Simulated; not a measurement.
# WTeSe: electron bands

WTeSe (space group P3m1, No. 156), with a = 3.437 Å and c = 24.474 Å. The plot shows bands calculated with the LDA functional (a plane-wave cutoff of 420 eV and 12 × 12 × 2 k-points). Dots are the computed points. Zero is the top of the valence band.

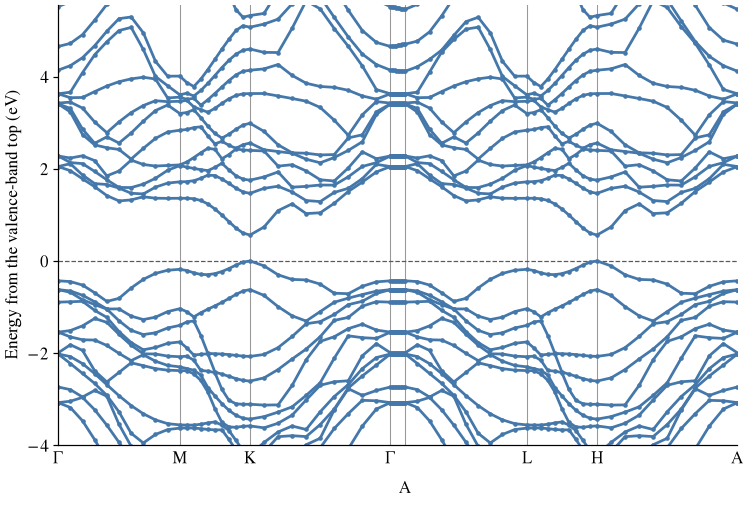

Both band edges lie at K and H on this path. The gap is 0.56 eV and direct on this path, to within 0.01 eV. No spin–orbit coupling is included, which for W and Te changes the bands noticeably. Whether WTeSe takes this structure at room conditions isn't tested here.

| point | highest filled (eV) | lowest empty (eV) | difference (eV) |
| --- | --- | --- | --- |
| Γ | −0.43 | 2.05 | 2.48 |
| M | −0.18 | 1.36 | 1.54 |
| K | 0.00 | 0.56 | 0.56 |
| A | −0.43 | 2.05 | 2.48 |
| L | −0.18 | 1.36 | 1.54 |
| H | 0.00 | 0.56 | 0.56 |

Run time: 55 s on 4 threads of Arm Neoverse V2, shared host (SCF and bands, LDA, TeWSe, 6 atoms, k-mesh 12×12×2, cutoff 420 eV).
